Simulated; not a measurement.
# From HSE06 to G0W0: ZrSe2 (P-3m1)

How far does one-shot GW move the HSE06 gap of ZrSe2 (P-3m1)?

Calculated with an electronic-structure code; HSE06, then G0W0 on it, plane waves, PAW.

**The experiments to reproduce.**

- Gap 1.2 eV: fundamental indirect gap, quoted from earlier experiment; bulk crystal (quoted in “Stress-Tuned Optical Transitions in Layered 1T-MX2 (M= Hf, Zr, Sn; X= S, Se) Crystals”, 2022, arxiv:2210.12074).

Report form: the programs' logs are mostly left out.

In doubt: masses and optical values from hybrid runs of this build are listed as unsure (step 3), which bears on the screening that GW takes from such a start.

**1. Set-up**

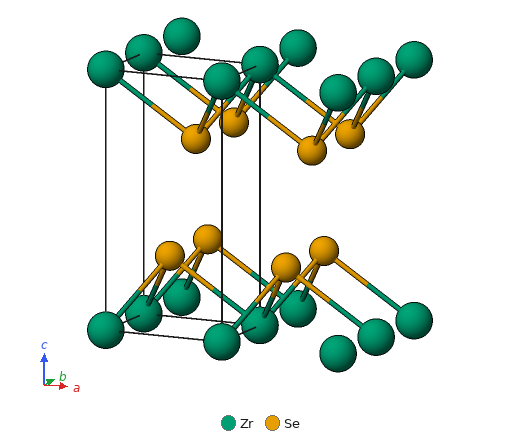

The starting structure, seen slightly off an axis (zirconium teal, selenium orange). 2×2×1 cells are drawn. Bonds to atoms that aren't drawn are left out. Some periodic images of atoms are drawn too.

Geometry: measured lattice cell, ions relaxed with PBE; the structure entry is the Materials Project's. The runs that relaxed it are not among those shown.

**2. HSE06 levels on the mesh and at the corners of the zone**

The screened hybrid is the usual rung above semilocal functionals: a quarter of exact exchange, cut off beyond a few ångström.

This step: DFT, HSE06, plane waves, PAW; PAW set soft_1.

input.yaml

```yaml
crystal:
  lattice:
    - [3.766, 0.0, 0.0]
    - [-1.883, 3.261452, 0.0]
    - [0.0, 0.0, 6.15]
  atoms:
    - { symbol: Zr, position: [0.0, 0.0, 0.0] }
    - { symbol: Se, position: [0.6666666667, 0.3333333333, 0.7419461872] }
    - { symbol: Se, position: [0.3333333333, 0.6666666667, 0.2580538128] }
kpoints:
  mp_grid: { grid: [6, 6, 2] }
  band_path:
    path:
      - [0.0, 0.0, 0.0]
      - [0.49999998, 3.0e-08, 0.0]
      - [0.33333332, 0.33333337, 0.0]
      - [0.0, 0.0, 0.5]
      - [0.49999998, 3.0e-08, 0.5]
      - [0.33333332, 0.33333337, 0.5]
    npoints: 1
hamiltonian:
  xc: hse06
  pseudopotentials: { kind: paw, paw: { folder: soft_1 } }
scf:
  occupations: { method: fixed }
  n_extra_bands: 5
output:
  eigenvalues: true
```

Started as:

```sh
$ dft run input.yaml --threads 3 --pin off --max-ram 92160MiB --backend cuda --events-out ev --progress --plain --runs-dir out --devices 1 --max-vram 13GiB
```

The job ended after 18 s (1 × NVIDIA H100 80GB HBM3 (shared by 6 runs) with 3 threads of AMD EPYC 7R13 (Zen 3), shared host; peak memory 1.3 GiB).

This step gave:

* gap: 0.8483 eV
* valence top at: Γ
* conduction bottom at: L
* least direct gap: 1.777 eV
* exact-exchange fraction: 0.25

The gap is indirect, with the least direct gap 0.93 eV higher.

**3. G0W0 on the 6×6×4 mesh**

G0W0 replaces the xc potential by the self-energy, built once from these orbitals. Only a window of levels is corrected, while the sums run over the empty bands that the input names. This step takes PAW set soft_1 files.

This step: G0W0 on HSE06, plane waves, PAW; PAW set soft_1.

input.yaml, the sections that differ from step 2:

```yaml
kpoints:
  mp_grid: { grid: [6, 6, 4] }
scf:
  occupations: { method: fixed }
gw:
  n_empty_bands: 225
  ecut_chi: 120
  qp_bands: [v2, c2]
  qp_kpoints: band_edges
  screening: { model: contour_deformation }
# crystal, hamiltonian: as in step 2
# output: removed
```

Wall time 97 s (1 × NVIDIA H100 80GB HBM3 (shared by 6 runs) with 3 threads); peak memory 1.9 GiB.

Numbers from this step:

```
bands summed                                 : 247
RPA ε∞ on this mesh (eigenvalues)            : 5.753, 12.28, 12.28
plane waves in the screening matrix          : 233
q-points in the mesh                         : 144
G0W0 gap on the mesh                         : 1.074 eV
k of the valence top                         : 0, 0, 0
k of the conduction bottom                   : 0, -0.5, -0.5
starting gap on the mesh                     : 0.8447 eV
Z at the valence top                         : 0.7741
Z at the conduction bottom                   : 0.7704
least direct G0W0 gap on the computed points : 2.031 eV
```

The gap on the mesh goes from 0.84 eV to 1.07 eV, a correction of +0.23 eV. Between the two edge states, bare exchange in place of the xc potential would open the gap by 5.68 eV, and correlation takes back 5.45 eV.

Limits: finite bands, cutoff and mesh; no spin-orbit coupling; coarse k mesh. v1 is the top filled band, c1 the lowest empty one. The levels before and after the correction (eV, zero at the valence-band top of each column):

```
       conduction bottom  valence top
HSE06               0.84         0.00
 G0W0               1.07         0.00
```

```csv
,level,occupation,energy (eV)
HSE06,Γ v2,2,-0.038
HSE06,Γ v1,2,0.000
HSE06,Γ c1-c2,0,1.777
HSE06,(0 -0.5 -0.5) v2,2,-1.158
HSE06,(0 -0.5 -0.5) v1,2,-1.152
HSE06,(0 -0.5 -0.5) c1,0,0.845
HSE06,(0 -0.5 -0.5) c2,0,3.488
G0W0,Γ v2,2,-0.043
G0W0,Γ v1,2,0.000
G0W0,Γ c1-c2,0,2.031
G0W0,(0 -0.5 -0.5) v2,2,-1.157
G0W0,(0 -0.5 -0.5) v1,2,-1.139
G0W0,(0 -0.5 -0.5) c1,0,1.074
G0W0,(0 -0.5 -0.5) c2,0,3.696
```

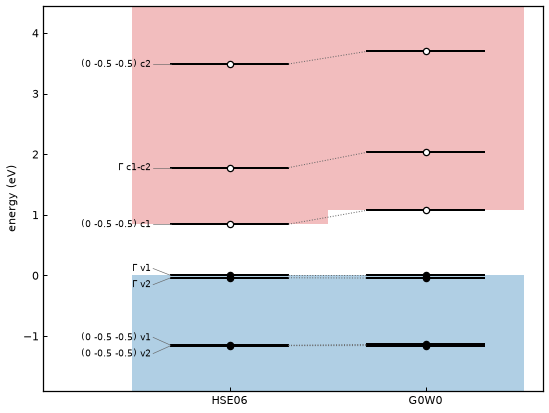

Levels before and after the correction. Shaded: valence and conduction bands. Filled marks are occupied levels, open marks empty ones.

Mean over the mesh in bins of 0.25 1/Å. The static inverse dielectric function, diagonal by length of q+G:

| length of q+G (Å⁻¹) | static inverse dielectric function, diagonal |
| --- | --- |
| 0.30 | 0.156 |
| 0.54 | 0.203 |
| 0.78 | 0.266 |
| 0.99 | 0.331 |
| 1.23 | 0.407 |
| 1.49 | 0.485 |
| 1.75 | 0.561 |
| 2.01 | 0.630 |
| 2.27 | 0.687 |
| 2.51 | 0.733 |
| 2.76 | 0.771 |
| 3.01 | 0.804 |
| 3.25 | 0.831 |
| 3.50 | 0.857 |
| 3.75 | 0.880 |
| 4.00 | 0.900 |
| 4.25 | 0.918 |
| 4.50 | 0.933 |
| 4.75 | 0.946 |
| 5.00 | 0.956 |
| 5.25 | 0.965 |
| 5.49 | 0.972 |

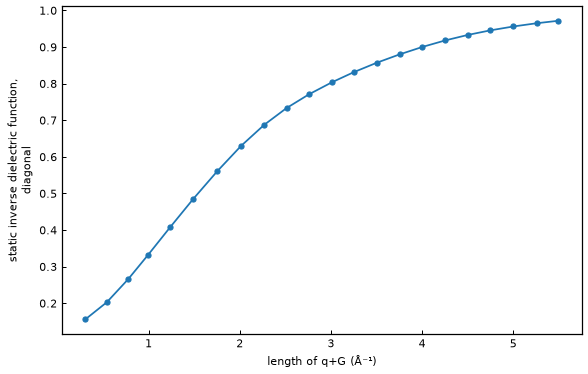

Static inverse dielectric function, diagonal against length of q+G.

The parts of the quasiparticle energy at the two band edges (eV; QP = start + Σx + Σc − Vxc):

```
 run               edge  start      Σx     Σc     Vxc     Z    QP
G0W0        valence top   8.41  -17.47   1.27  -16.04  0.77  8.25
G0W0  conduction bottom   9.26   -9.44  -4.17  -13.68  0.77  9.32
```

For a hybrid start, Vxc holds its share of exact exchange.

**4. What came out**

| Property | Result |
| --- | --- |
| HSE06 gap | 0.85 eV, indirect |
| G0W0 gap on the mesh | 1.07 eV, from k = Γ to k = (0.000, -0.500, -0.500) |
| GW settings | 6×6×4 mesh, 225 empty bands, screening to 120 eV, PAW set soft_1 files |
| known limits | not at the basis limit; no spin-orbit coupling; coarse k mesh |

What this shows: G0W0 changes the gap by +0.23 eV, from 0.84 eV to 1.07 eV on the mesh: the valence edge shifts by −0.17 eV and the conduction edge by +0.06 eV on the run's own scale. Z is 0.77 and 0.77 at the edges, as usual for well-defined quasiparticles. The GW step took 97 s, about 5.4 times the 18 s of the HSE06 step. Bands and cutoff are finite, so the gap is not at the basis limit. The miss can reach some tenths of an eV and take either sign; the mesh is an error of its own. Against experiment, by G0W0@HSE06: the gap of 1.07 eV lies −0.13 eV from the measured 1.2 eV (indirect, quoted 2022). The calculation has static nuclei and no excitons; a measured gap holds zero-point and thermal motion, which mostly lowers it. The 6×6×4 mesh is coarse for this cell (its supercell is 23 Å along the shortest edge). The RPA ε∞ on it, from the HSE06 start, is 5.75 and 12.28; such meshes misread the long-range screening, most where the gap is narrow. The many-body steps are scalar-relativistic: spin-orbit coupling is not in them.

[Paths, hosts, dates, memory and timing lines, banners, echoed tables and standing remarks are left out of the program output.]

[Logs are printed without paths, hosts, clocks, repeated set-up lines and the standing remarks that a program may print on its own settings, such as how far it seeks lower states.]

[Runs of the session that timed out or met a known fault of the program may be left out.]

[Cells called generated may have been cut or substituted from an entry of the Crystallography Open Database or the Materials Project.]

[Hosts, paths, dates, database ids (printed as entryN), source tags and the programs' standing remarks are cut or masked in the printed files.]
